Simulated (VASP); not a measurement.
# Which native defect does TiAs form most easily?, part 6 of 8

Wanted: a map of the native defects of TiAs, all in one supercell and at one level. The start is a cell from a database of measured crystal structures.

VASP 6.6.1, plane waves and PAW; the level of theory is named at each step.

So far, formation energy of the neutral defect (eV): step 8 (this defect's formation energies, 31 atoms, defect vacancy …) 2.43.

The database entry behind the starting cell differs from later determinations by our own check (an axis about 2.0 % long against later determinations), so it need not match the best structure at ambient conditions.

### 9. The defect cell, 31 atoms, defect As vacancy

This step: PBEsol; plane waves and PAW (As, Ti) (VASP 6.6.1).

System of this step: Ti16As15. The cell holds 31 atoms: 15 As and 16 Ti. Its edges and angles: a = 7.197 Å, b = 7.197 Å, c = 11.961 Å, α = 90.0°, β = 90.0°, γ = 120.0°. It derives from TiAs. Nearest the centre at fractional (0.333, 0.167, 0.250): Ti28 at 2.61 Å, Ti20 at 2.61 Å, Ti29 at 2.61 Å, Ti21 at 2.61 Å, Ti22 at 2.61 Å, Ti30 at 2.61 Å, As1 at 3.60 Å, As2 at 3.60 Å.

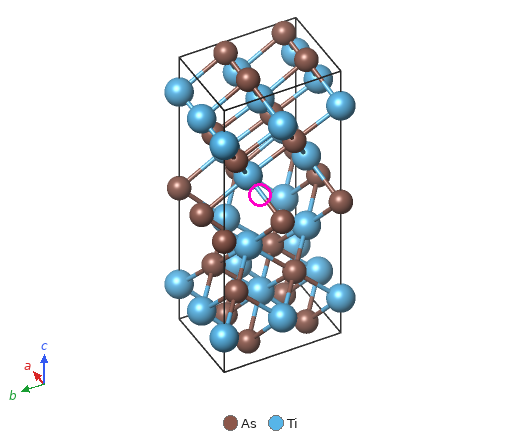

The cell of this step (arsenic brown, titanium blue). A ring marks the centre wherever it is empty. Bonds to atoms that aren't drawn are left out. Some periodic images of atoms are drawn too.

INCAR

```
SYSTEM = Ti16As15
PREC = Normal
ENCUT = 300
EDIFF = 1E-05
NELM = 120
ISMEAR = 1
SIGMA = 0.2
LREAL = Auto
ALGO = Fast
GGA = PS
NBANDS = 96
LASPH = .TRUE.
LORBIT = 11
LWAVE = .FALSE.
LCHARG = .TRUE.
KPAR = 4
NCORE = 2
IBRION = 2
NSW = 50
ISIF = 2
EDIFFG = -0.03
POTIM = 0.4
MAXMIX = 40
ISYM = 2
```

POSCAR

```
Ti16As15
1.0
    7.1968045060      0.0000000000      0.0000000000
   -3.5984022530      6.2326155282      0.0000000000
    0.0000000000      0.0000000000     11.9612722151
As Ti
15 16
Direct
    0.3333333300      0.6666666700      0.2500000000
    0.8333333300      0.1666666700      0.2500000000
    0.8333333300      0.6666666700      0.2500000000
    0.1666666700      0.3333333300      0.7500000000
    0.1666666700      0.8333333300      0.7500000000
    0.6666666700      0.3333333300      0.7500000000
    0.6666666700      0.8333333300      0.7500000000
    0.0000000000      0.0000000000      0.5000000000
    0.0000000000      0.5000000000      0.5000000000
    0.5000000000      0.0000000000      0.5000000000
    0.5000000000      0.5000000000      0.5000000000
    0.0000000000      0.0000000000      0.0000000000
    0.0000000000      0.5000000000      0.0000000000
    0.5000000000      0.0000000000      0.0000000000
    0.5000000000      0.5000000000      0.0000000000
    0.3333333300      0.1666666700      0.8826302600
    0.3333333300      0.6666666700      0.8826302600
    0.8333333300      0.1666666700      0.8826302600
    0.8333333300      0.6666666700      0.8826302600
    0.1666666700      0.3333333300      0.3826302600
    0.1666666700      0.8333333300      0.3826302600
    0.6666666700      0.3333333300      0.3826302600
    0.6666666700      0.8333333300      0.3826302600
    0.3333333300      0.1666666700      0.6173697400
    0.3333333300      0.6666666700      0.6173697400
    0.8333333300      0.1666666700      0.6173697400
    0.8333333300      0.6666666700      0.6173697400
    0.1666666700      0.3333333300      0.1173697400
    0.1666666700      0.8333333300      0.1173697400
    0.6666666700      0.3333333300      0.1173697400
    0.6666666700      0.8333333300      0.1173697400
```

KPOINTS

```
Automatic mesh
0
Gamma
4 4 2
0 0 0
```

Potentials, in the order of the species: As and Ti (PBE family, release 64).

The run is started by

```bash
mpirun -np 8 vasp_std
```

Log:

```text
[... set-up lines as in an earlier step ...]
 entering main loop
       N       E                     dE             d eps       ncg     rms          rms(c)
DAV:   1     0.719503024582E+03    0.71950E+03   -0.33121E+04  1536   0.815E+02
DAV:   2    -0.111360117536E+03   -0.83086E+03   -0.79425E+03  1536   0.243E+02
DAV:   3    -0.264358253178E+03   -0.15300E+03   -0.14954E+03  2160   0.990E+01
DAV:   4    -0.271646019659E+03   -0.72878E+01   -0.72395E+01  2000   0.236E+01
DAV:   5    -0.271806834730E+03   -0.16082E+00   -0.16047E+00  1960   0.345E+00    0.592E+01
RMM:   6    -0.233200990583E+03    0.38606E+02   -0.18756E+02  1540   0.441E+01    0.834E+00
RMM:   7    -0.241820712901E+03   -0.86197E+01   -0.66852E+01  1647   0.162E+01    0.176E+01
RMM:   8    -0.237222369802E+03    0.45983E+01   -0.10356E+01  1564   0.105E+01    0.920E+00
RMM:   9    -0.237705079105E+03   -0.48271E+00   -0.41151E+00  1728   0.313E+00    0.979E+00
RMM:  10    -0.238096116392E+03   -0.39104E+00   -0.12307E+00  1790   0.237E+00    0.980E+00
RMM:  11    -0.238005097305E+03    0.91019E-01   -0.50359E-01  1645   0.177E+00    0.975E+00
RMM:  12    -0.237778321573E+03    0.22678E+00   -0.12259E+00  1791   0.332E+00    0.120E+01
RMM:  13    -0.237736711346E+03    0.41610E-01   -0.81032E-01  1733   0.236E+00    0.118E+01
RMM:  14    -0.237837700715E+03   -0.10099E+00   -0.32686E-01  1650   0.142E+00    0.115E+01
RMM:  15    -0.237751702517E+03    0.85998E-01   -0.10868E-01  1705   0.598E-01    0.107E+01
RMM:  16    -0.237645646283E+03    0.10606E+00   -0.26690E-02  1709   0.379E-01    0.999E+00
RMM:  17    -0.237170447736E+03    0.47520E+00   -0.32912E-01  2181   0.141E+00    0.799E+00
RMM:  18    -0.236954784424E+03    0.21566E+00   -0.12067E-01  1999   0.844E-01    0.649E+00
RMM:  19    -0.236679842020E+03    0.27494E+00   -0.30074E-01  2226   0.135E+00    0.445E+00
RMM:  20    -0.236539271402E+03    0.14057E+00   -0.16439E-01  2093   0.100E+00    0.319E+00
RMM:  21    -0.236433648474E+03    0.10562E+00   -0.20374E-01  2156   0.108E+00    0.149E+00
RMM:  22    -0.236405200424E+03    0.28448E-01   -0.79652E-02  1923   0.701E-01    0.649E-01
RMM:  23    -0.236399549480E+03    0.56509E-02   -0.32601E-02  1702   0.403E-01    0.167E-01
RMM:  25    -0.236400114723E+03   -0.10698E-03   -0.11854E-03  1693   0.901E-02    0.707E-02
RMM:  26    -0.236400136063E+03   -0.21340E-04   -0.32315E-04  1698   0.438E-02    0.558E-02
RMM:  27    -0.236400088022E+03    0.48041E-04   -0.65353E-05  1422   0.268E-02    0.368E-02
RMM:  28    -0.236400109517E+03   -0.21495E-04   -0.25737E-05  1178   0.162E-02    0.547E-02
RMM:  29    -0.236400070740E+03    0.38777E-04   -0.13678E-04  1618   0.345E-02    0.149E-02
RMM:  30    -0.236400070944E+03   -0.20496E-06   -0.16102E-05   974   0.823E-03
   1 F= -.23640007E+03 E0= -.23639926E+03  d E =-.236400E+03
 curvature:   0.00 expect dE= 0.000E+00 dE for cont linesearch  0.000E+00
 trial: gam= 0.00000 g(F)=  0.814E-01 g(S)=  0.000E+00 ort = 0.000E+00 (trialstep = 0.100E+01)
 search vector abs. value=  0.814E-01
 bond charge predicted
       N       E                     dE             d eps       ncg     rms          rms(c)
DAV:   1    -0.236463530555E+03   -0.63460E-01   -0.23732E+00  1696   0.352E+00    0.653E-01
RMM:   2    -0.236485040323E+03   -0.21510E-01   -0.12047E-01  1545   0.108E+00    0.118E+00
RMM:   3    -0.236468622309E+03    0.16418E-01   -0.34747E-02  1560   0.661E-01    0.599E-01
RMM:   4    -0.236468185230E+03    0.43708E-03   -0.12415E-02  1768   0.222E-01    0.437E-01
RMM:   5    -0.236467613731E+03    0.57150E-03   -0.18067E-03  1642   0.123E-01    0.488E-01
RMM:   6    -0.236464086502E+03    0.35272E-02   -0.85537E-03  1868   0.215E-01    0.221E-01
RMM:   7    -0.236464016906E+03    0.69596E-04   -0.98882E-04  1727   0.630E-02    0.180E-01
RMM:   8    -0.236463504141E+03    0.51276E-03   -0.30989E-03  1939   0.141E-01    0.380E-02
RMM:   9    -0.236463521357E+03   -0.17216E-04   -0.21135E-04  1661   0.291E-02    0.239E-02
RMM:  10    -0.236463521238E+03    0.11934E-06   -0.47198E-05  1258   0.148E-02
   2 F= -.23646352E+03 E0= -.23646268E+03  d E =-.634503E-01
[... from here on, the cycles between the ionic steps are left out ...]
   3 F= -.23648914E+03 E0= -.23648806E+03  d E =-.890714E-01
   4 F= -.23652251E+03 E0= -.23652101E+03  d E =-.333661E-01
   5 F= -.23654849E+03 E0= -.23654609E+03  d E =-.593476E-01
   6 F= -.23656402E+03 E0= -.23656152E+03  d E =-.155271E-01
   7 F= -.23657429E+03 E0= -.23657153E+03  d E =-.258028E-01
   8 F= -.23657969E+03 E0= -.23657729E+03  d E =-.539413E-02
   9 F= -.23657973E+03 E0= -.23657731E+03  d E =-.543506E-02
 curvature:  -1.62 expect dE=-0.208E-02 dE for cont linesearch -0.817E-06
 trial: gam= 0.30717 g(F)=  0.128E-02 g(S)=  0.000E+00 ort = 0.662E-04 (trialstep = 0.216E+01)
 search vector abs. value=  0.214E-02
 bond charge predicted
       N       E                     dE             d eps       ncg     rms          rms(c)
DAV:   1    -0.236580886979E+03   -0.11617E-02   -0.21349E-01  1584   0.109E+00    0.160E-01
RMM:   2    -0.236581948365E+03   -0.10614E-02   -0.14250E-02  1553   0.359E-01    0.199E-01
RMM:   3    -0.236581549179E+03    0.39919E-03   -0.37361E-03  1562   0.210E-01    0.166E-01
RMM:   4    -0.236581537157E+03    0.12022E-04   -0.10406E-03  1666   0.926E-02    0.120E-01
RMM:   5    -0.236581520560E+03    0.16597E-04   -0.44884E-04  1612   0.535E-02    0.117E-01
RMM:   6    -0.236581510788E+03    0.97718E-05   -0.11668E-04  1565   0.393E-02    0.129E-01
RMM:   7    -0.236581506712E+03    0.40761E-05   -0.53275E-05  1412   0.156E-02
  10 F= -.23658151E+03 E0= -.23657914E+03  d E =-.177890E-02
 trial-energy change:   -0.001779  1 .order   -0.001689   -0.002812   -0.000567
 step:   2.5828(harm=  2.7040)  dis= 0.01032  next Energy=  -236.581563 (dE=-0.184E-02)
 reached required accuracy - stopping structural energy minimisation
```

The job ended after 3.6 min (8 MPI ranks of Intel Xeon Platinum 8259CL at 2.50GHz (Skylake/Cascade Lake), shared host; peak memory 1.8 GiB).

From OUTCAR (step 9):

```text
   NELECT =     139.0000    total number of electrons

 E-fermi :   5.0113

 k-point     1 :       0.0000    0.0000    0.0000
  band No.  band energies     occupation
    ...
     68       4.8217      2.03778
     69       4.8618      1.95074
     70       4.8618      1.95073
     71       4.9848      1.22183
     72       4.9848      1.22181
     73       5.4195     -0.01398
     74       5.4195     -0.01398
     75       5.4729     -0.00523
     76       5.4729     -0.00523
     77       5.5153     -0.00212
    ...

  Total       -0.5098992     -0.5098992     -0.8079853      0.0000000      0.0000000      0.0000000
  in kB       -1.5226759     -1.5226759     -2.4128293      0.0000000      0.0000000      0.0000000
  external PRESSURE =      -1.8193937 kB  Pullay stress =       0.0000000 kB

 POSITION                                       TOTAL-FORCE (eV/Angst)
 -----------------------------------------------------------------------------------
     -0.00731      4.15086      2.99032         0.013782      0.007957     -0.000000
      5.39760      1.04721      2.99032        -0.000000     -0.015914     -0.000000
      3.60571      4.15086      2.99032        -0.013782      0.007957     -0.000000
      0.00972      2.07193      8.97095        -0.006986      0.004033     -0.000000
     -1.79920      5.20507      8.97095        -0.000000     -0.008066     -0.000000
      3.58868      2.07193      8.97095         0.006986      0.004033     -0.000000
      1.79920      5.19385      8.97095        -0.000000      0.000000     -0.000000
      0.01391      0.00803      5.93623         0.007410      0.004278     -0.008297
     -1.79920      3.11631      6.05698        -0.000000      0.000000      0.019773
      3.58449      0.00803      5.93623        -0.007410      0.004278     -0.008297
      1.79920      3.10024      5.93623        -0.000000     -0.008556     -0.008297
      0.01391      0.00803      0.04441         0.007410      0.004278      0.008297
     -1.79920      3.11631     11.88493        -0.000000      0.000000     -0.019773
      3.58449      0.00803      0.04441        -0.007410      0.004278      0.008297
      1.79920      3.10024      0.04441        -0.000000     -0.008556      0.008297
      1.79920      1.03877     10.58668        -0.000000      0.000000     -0.022880
      0.02797      4.17122     10.55364        -0.012814     -0.007398     -0.007670
      5.39760      1.00647     10.55364         0.000000      0.014797     -0.007670
      3.57043      4.17122     10.55364         0.012814     -0.007398     -0.007670
     -0.09392      2.13176      4.59347        -0.006502      0.003754      0.020438
     -1.79920      5.08540      4.59347        -0.000000     -0.007508      0.020438
      3.69232      2.13176      4.59347         0.006502      0.003754      0.020438
      1.79920      5.19385      4.58043        -0.000000      0.000000     -0.022559
      1.79920      1.03877      7.35523        -0.000000      0.000000      0.022880
[...]
-----------------------------------------------------------------------------------
    total drift:                               -0.000006      0.000003      0.000000

  FREE ENERGIE OF THE ION-ELECTRON SYSTEM (eV)
  ---------------------------------------------------
  free  energy   TOTEN  =      -236.5815067117 eV

  energy  without entropy=     -236.5744131358  energy(sigma->0) =     -236.57914219

[... 7 parts as in an earlier step ...]

[... 11 further parts left out ...]
```

This run has no spin polarisation. Its electron count is odd, so without a moment it is a metal by construction.

Relaxation path:

| step | energy less that of the first step (eV) | largest force (eV/Å) |
| --- | --- | --- |
| 1 | 0.0000 | 0.4999 |
| 2 | -0.0634 | 0.3370 |
| 3 | -0.0891 | 0.5301 |
| 4 | -0.1224 | 0.4060 |
| 5 | -0.1484 | 0.1722 |
| 6 | -0.1639 | 0.1328 |
| 7 | -0.1742 | 0.1042 |
| 8 | -0.1796 | 0.0993 |
| 9 | -0.1797 | 0.0852 |
| 10 | -0.1814 | 0.0229 |

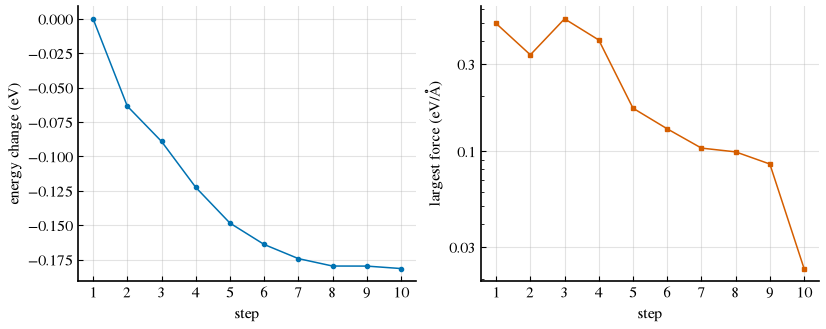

Energy and largest force along the relaxation.

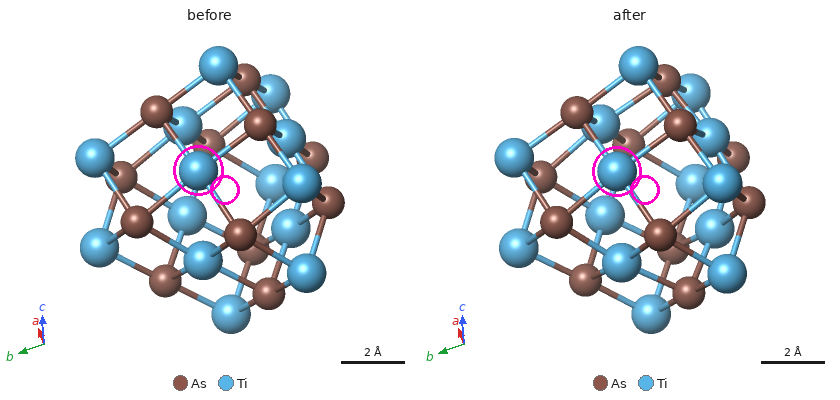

Before and after: the atoms that start within 5 Å of the centre. Ti20, which moves most, is ringed if it is among them. A ring with no atom in it marks the empty centre.

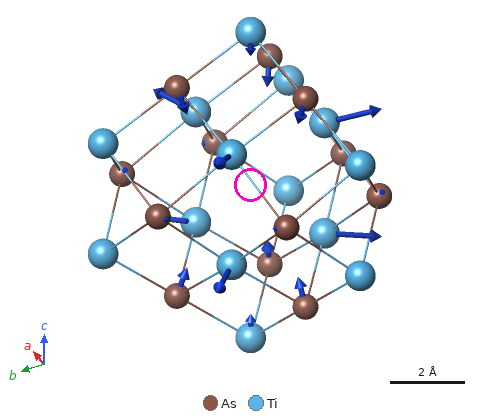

Displacements in the relaxation near the centre, exaggerated; the longest in the cell stands for 0.11 Å. A ring marks the centre wherever it is empty.

The atoms that moved most (Å):

| atom | dx | dy | dz | length |
| --- | --- | --- | --- | --- |
| Ti20 | -0.094 | 0.054 | 0.017 | 0.110 |
| Ti28 | -0.094 | 0.054 | -0.017 | 0.110 |
| Ti22 | 0.094 | 0.054 | 0.017 | 0.110 |
| Ti30 | 0.094 | 0.054 | -0.017 | 0.110 |
| Ti29 | 0.000 | -0.108 | -0.017 | 0.110 |
| Ti21 | 0.000 | -0.108 | 0.017 | 0.110 |
| As13 | 0.000 | 0.000 | -0.076 | 0.076 |
| As9 | 0.000 | 0.000 | 0.076 | 0.076 |

Final coordinates:

```xyz
31
Lattice="7.1968 0.0000 0.0000 -3.5984 6.2326 0.0000 0.0000 0.0000 11.9613" Properties=species:S:1:pos:R:3 pbc="T T T"
As   -0.0073    4.1509    2.9903
As    5.3976    1.0472    2.9903
As    3.6057    4.1509    2.9903
As    0.0097    2.0719    8.9710
As   -1.7992    5.2051    8.9710
As    3.5887    2.0719    8.9710
As    1.7992    5.1938    8.9710
As    0.0139    0.0080    5.9362
As   -1.7992    3.1163    6.0570
As    3.5845    0.0080    5.9362
As    1.7992    3.1002    5.9362
As    0.0139    0.0080    0.0444
As   -1.7992    3.1163   -0.0763
As    3.5845    0.0080    0.0444
As    1.7992    3.1002    0.0444
Ti    1.7992    1.0388   10.5867
Ti    0.0280    4.1712   10.5536
Ti    5.3976    1.0065   10.5536
Ti    3.5704    4.1712   10.5536
Ti   -0.0939    2.1318    4.5935
Ti   -1.7992    5.0854    4.5935
Ti    3.6923    2.1318    4.5935
Ti    1.7992    5.1938    4.5804
Ti    1.7992    1.0388    7.3552
Ti    0.0280    4.1712    7.3883
Ti    5.3976    1.0065    7.3883
Ti    3.5704    4.1712    7.3883
Ti   -0.0939    2.1318    1.3872
Ti   -1.7992    5.0854    1.3872
Ti    3.6923    2.1318    1.3872
Ti    1.7992    5.1938    1.4002
```

Numbers from this step:

* electronic steps: 102
* electrons: 139
* free energy (TOTEN): -236.5815 eV
* energy at zero smearing: -236.5791 eV
* Fermi energy: 5.011 eV

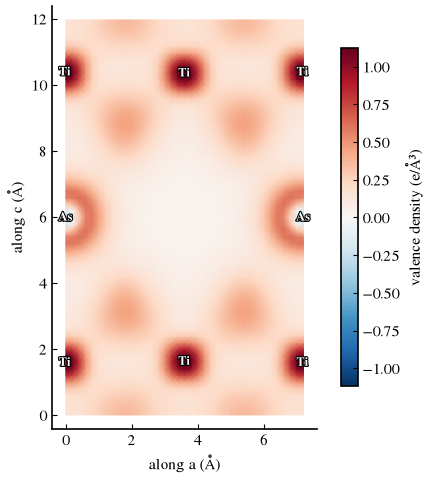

Valence density in the ac plane at fractional y = 0.167, through the centre, with atoms of As and Ti within 0.45 Å of it. It is the smooth field of the valence electrons, not physical close to the nuclei.

The run ended after 10 ionic steps, 0.181 eV below its first step, once the forces on the free atoms met EDIFFG = -0.03.

The 6 first neighbours (Ti) lie 2.61 Å from the site in the perfect crystal and 2.71 Å on average after the relaxation (+3.7 %).

### 10. Energies of this defect, 31 atoms, defect vacancy, element As

This step: point defect, PBEsol; plane waves and PAW (VASP 6.6.1).

No new run; the numbers come from the runs before.

This step gave:

| Property | Result |
| --- | --- |
| formation energy of the neutral defect | 3.632 eV |

Formation energy:

| formation energy (eV) | largest move (Å) |
| --- | --- |
| 3.632 | 0.1097 |

The formation energy is the energy of the relaxed defect cell less that of the perfect cell, with each removed atom booked to its reference and each added atom taken from it.

References, in eV an atom: As -5.112 (crystal R-3m) and Ti -8.282 (crystal P6_3/mmc). They were run at the supercell's cutoff and functional, without U, and count each element from its own phase.

[end of part 6 of 8]

[Lines on the potential files, build, host, timing and source positions are cut from VASP's logs without a mark.]

[Logs are printed without paths, hosts, clocks, repeated set-up lines and the standing remarks that a program may print on its own settings, such as how far it seeks lower states.]

[Hosts, paths, dates, database ids (printed as entryN), source tags and the programs' standing remarks are cut or masked in the printed files.]

[Runs that stopped without an error message from VASP are left out.]

[In band tables of VASP the shares of atoms and orbitals are scaled to a sum of 1 inside the atoms' spheres.]
